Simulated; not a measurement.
# Mode Grüneisen parameters of ZnO

Zincite (ZnO) in the hexagonal space group P6₃mc, with a = 3.187 Å and c = 5.153 Å. Phonons computed with LDA by density-functional perturbation theory on 3 × 3 × 2 wavevectors.

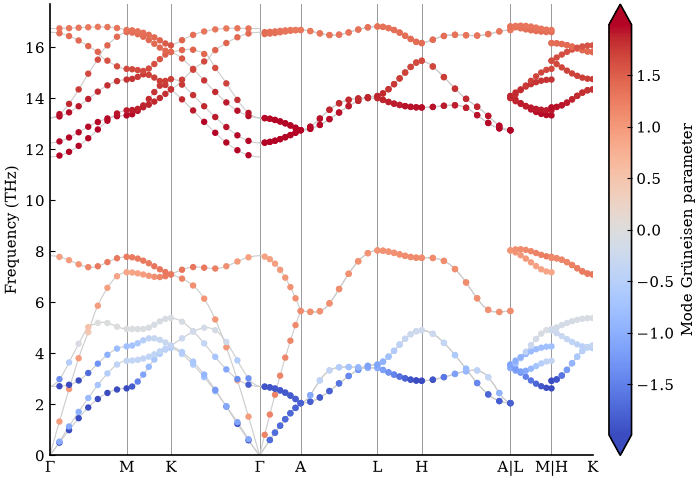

The Grüneisen parameter of a mode, −d ln ω / d ln V, tells how its frequency responds to a change of volume; here it comes from phonons at 98.5 and 101.5 % of the volume. The cell was scaled evenly in all directions, which real crystals of this symmetry needn't do. Apart from Γ itself it runs on this path from −3.01 (between Γ and M, about 13 % of the way from Γ, 0.50 THz) to 2.13 (between Γ and M, about 13 % of the way from Γ, 11.75 THz). 33 % of the points are negative: these modes stiffen as the crystal expands, and where they dominate, at low temperature, they can make it contract on heating.

Run time: 4 min on 4 threads of Arm Neoverse V2, shared host (DFPT phonons, LDA, ZnO, 4 atoms, k-mesh 9×9×6, cutoff 420 eV, q-mesh 3×3×2).
